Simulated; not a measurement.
# CuBiPbS3 (Aikinite): how G0W0 depends on its starting point, part 2 of 2

Aim: G0W0 for CuBiPbS3 (Aikinite) on several starting functionals, at one mesh, band count and screening cutoff.

G0W0 on several functionals, plane waves, PAW. Known limits of the many-body steps: not at the basis limit; d shell near the gap, gap tends to lie low; no spin-orbit coupling; coarse k mesh.

So far. Step 2 (G0W0 on LDA): The gap on the mesh goes from 0.60 eV to 1.07 eV, a correction of +0.48 eV. Between the two edge states, bare exchange in place of the xc potential would open the gap by 7.26 eV, and correlation takes back 6.79 eV. Step 3 (G0W0 on r2SCAN): Against the run with 2×4×2 mesh, 647 empty bands, screening to 66 eV on LDA, the gap moves by −0.03 eV, while the start moved by +0.26 eV.

In doubt: masses and optical values from hybrid runs of this build are listed as unsure (step 4), which bears on the screening that GW takes from such a start; one-shot GW on d or f shells is unsure, so the values of those runs are not to be relied on.

### 4. G0W0 on HSE06

This step: G0W0 on HSE06, plane waves, PAW.

The input, input.yaml:

```yaml
crystal:
  lattice:
    - [11.638, 0.0, 0.0]
    - [0.0, 4.039, 0.0]
    - [0.0, 0.0, 11.319]
  atoms:
    - { symbol: Cu, position: [0.2338, 0.25, 0.2085] }
    - { symbol: Cu, position: [0.2662, 0.75, 0.7085] }
    - { symbol: Cu, position: [0.7338, 0.25, 0.2915] }
    - { symbol: Cu, position: [0.7662, 0.75, 0.7915] }
    - { symbol: Bi, position: [0.0189, 0.25, 0.6827] }
    - { symbol: Bi, position: [0.4811, 0.75, 0.1827] }
    - { symbol: Bi, position: [0.5189, 0.25, 0.8173] }
    - { symbol: Bi, position: [0.9811, 0.75, 0.3173] }
    - { symbol: Pb, position: [0.8329, 0.25, 0.0105] }
    - { symbol: Pb, position: [0.6671, 0.75, 0.5105] }
    - { symbol: Pb, position: [0.3329, 0.25, 0.4895] }
    - { symbol: Pb, position: [0.1671, 0.75, 0.9895] }
    - { symbol: S, position: [0.716, 0.25, 0.6986] }
    - { symbol: S, position: [0.784, 0.75, 0.1986] }
    - { symbol: S, position: [0.216, 0.25, 0.8014] }
    - { symbol: S, position: [0.284, 0.75, 0.3014] }
    - { symbol: S, position: [0.0467, 0.25, 0.14] }
    - { symbol: S, position: [0.4533, 0.75, 0.64] }
    - { symbol: S, position: [0.5467, 0.25, 0.36] }
    - { symbol: S, position: [0.9533, 0.75, 0.86] }
    - { symbol: S, position: [0.3775, 0.25, 0.0559] }
    - { symbol: S, position: [0.1225, 0.75, 0.5559] }
    - { symbol: S, position: [0.8775, 0.25, 0.4441] }
    - { symbol: S, position: [0.6225, 0.75, 0.9441] }
kpoints:
  mp_grid: { grid: [2, 4, 2] }
hamiltonian:
  xc: hse06
scf:
  occupations: { method: fixed }
gw:
  n_empty_bands: 647
  ecut_chi: 66
  qp_bands: [v2, c2]
  qp_kpoints: band_edges
  screening: { model: contour_deformation }
```

Started as:

```console
> dft run input.yaml --threads 32 --pin off --max-ram 129024MiB --backend cuda --events-out ev --progress --plain --runs-dir out --devices 1 --max-vram 157GiB  # rebuilt from the run's record
```

Numbers of over 12 decimals in the logs are rounded to 6 here.

Output:

```text
GPUs: using 1 of 1 available (devices: 1).
[...]
davidson cushion auto → on  (no smearing: the cushion is to keep the highest requested band from converging to the state above it; pin scf.eigensolver.cushion to override)
[...]
Crystal: 24 atoms, lattice volume = 532.060 Å³
Basis set: ecut = 420 eV, 10407 PW (Γ)
Bands: 159, of which v1, the nominal top of the filled ones, is band 132 counted from 1 (131 counted from 0)
Symmetry: 8 space group operations
[...]
k-points: 12 of 16
[...]
1   132      8.7223   -26.9680     3.4243   -23.9661  0.7521     9.1422     9.1447  root
     1   133     10.2420    -9.4967    -3.0249   -12.7193  0.8033    10.4400    10.4396  root
     1   134     10.2420    -9.4967    -3.0249   -12.7193  0.8033    10.4400    10.4396  root
[...]
11   131      7.8221   -27.2761     3.7960   -23.9127  0.7405     8.2515     8.2547  root
    11   132      7.8221   -27.2761     3.7960   -23.9127  0.7405     8.2515     8.2547  root
    11   133     11.1149    -9.7249    -3.1770   -13.1163  0.7966    11.3299    11.3294  root
    11   134     11.1149    -9.7249    -3.1770   -13.1163  0.7966    11.3299    11.3294  root
```

Wall time 2.1 min (1 × NVIDIA GB200 with 32 threads of Arm Neoverse V2, shared host); peak memory 6.5 GiB; 8.3 min of CPU time.

Numbers from this step:

```yaml
bands_summed: 779
rpa_eps_infinity_on_this_mesh_eigenvalues: 9.494, 10.57, 10.86
plane_waves_in_the_screening_matrix: 649
g0w0_gap_on_the_mesh: 1.195 eV
k_of_the_valence_top: 0, 0, -0.5
k_of_the_conduction_bottom: 0, 0.25, 0
starting_gap_on_the_mesh: 1.436 eV
least_direct_g0w0_gap_on_the_computed_points: 1.295 eV
```

Against the run with 2×4×2 mesh, 647 empty bands, screening to 66 eV on r2SCAN, the gap moves by +0.15 eV, while the start moved by +0.58 eV.

### 5. Side by side

All on the 2×4×2 mesh with 647 empty bands and screening to 66 eV. Times are wall times on 1 × NVIDIA GB200 with 32 threads of Arm Neoverse V2, shared host, good to a factor of about two.

```
 start  starting gap (eV)  shift (eV)  G0W0 gap (eV)  RPA ε∞ (harmonic mean)  Z (valence, conduction)     time
   LDA               0.60       +0.48           1.07                   17.40               0.71, 0.77     37 s
r2SCAN               0.86       +0.19           1.05                   12.91               0.71, 0.79     41 s
 HSE06               1.44       −0.24           1.20                   10.27               0.75, 0.80  2.1 min
```

The parts of the quasiparticle energy at the two band edges (eV; QP = start + Σx + Σc − Vxc):

```
   run               edge  start      Σx     Σc     Vxc     Z     QP
   LDA        valence top   9.02  -28.09   3.83  -24.28  0.71   9.04
   LDA  conduction bottom   9.62  -10.24  -2.95  -13.68  0.77  10.11
r2SCAN        valence top   9.26  -29.93   4.27  -25.68  0.71   9.29
r2SCAN  conduction bottom  10.12  -10.04  -2.91  -13.16  0.79  10.33
 HSE06        valence top   8.72  -26.97   3.42  -23.97  0.75   9.14
 HSE06  conduction bottom  10.16   -9.45  -2.99  -12.62  0.80  10.34
```

For a hybrid start, Vxc holds its share of exact exchange.

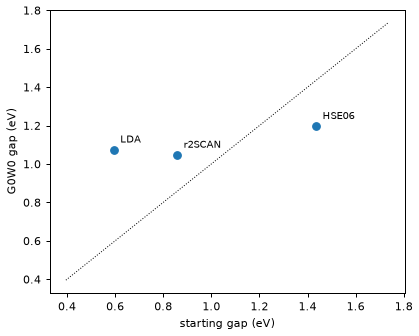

G0W0 gap against starting gap; on the dotted line the correction would vanish.

### 6. Summary of results

```
G0W0@LDA     : 1.07 eV (start 0.60 eV)
G0W0@r2SCAN  : 1.05 eV (start 0.86 eV)
G0W0@HSE06   : 1.20 eV (start 1.44 eV)
known limits : not at the basis limit; d shell near the gap, gap tends to lie low; no spin-orbit coupling; coarse k mesh
```

The starting gaps span 0.84 eV and the G0W0 gaps 0.15 eV. Between LDA and HSE06, 0.12 eV of the 0.84 eV survives, 15 %. The order is not kept throughout: r2SCAN starts 0.26 eV above LDA and ends 0.03 eV below it, so orbitals matter beside the gap. HSE06 screens less than LDA (ε∞ 10.27 against 17.40). Of the 0.12 eV by which its G0W0 gap is higher, the correlation part gives +0.37 eV, and exchange with the one-particle terms, which follow the orbitals, −0.25 eV. On HSE06 the correction is negative: that start lies above its own G0W0 value. The smallest correction, +0.19 eV, is on r2SCAN, the start nearest to reproducing itself, though another is as near within the errors. Bands and cutoff are finite, so the gap is not at the basis limit. The miss can reach some tenths of an eV and take either sign; the mesh is an error of its own. The 2×4×2 mesh is coarse for this cell (its supercell is 16 Å along the shortest edge). The RPA ε∞ on it, from the LDA start, is 16.71, 17.57 and 17.96; such meshes misread the long-range screening, most where the gap is narrow. Where an edge is built on 6p states of lead, bismuth or thallium, scalar-relativistic gaps usually stand too wide, by a few tenths to over one eV. A d shell, filled or nearly so, lies near the gap. One-shot GW converges very slowly in bands there, not always from below, and on a semilocal start the gap tends to come out low; starts rich in exact exchange can overshoot instead. The many-body steps are scalar-relativistic: spin-orbit coupling is not in them.

[Paths, hosts, dates, memory and timing lines, banners, echoed tables and standing remarks are left out of the program output.]

[Logs are printed without paths, hosts, clocks, repeated set-up lines and the standing remarks that a program may print on its own settings, such as how far it seeks lower states.]

[Runs of the session that timed out or met a known fault of the program may be left out.]

[Cells called generated may have been cut or substituted from an entry of the Crystallography Open Database or the Materials Project.]

[Hosts, paths, dates, database ids (printed as entryN), source tags and the programs' standing remarks are cut or masked in the printed files.]
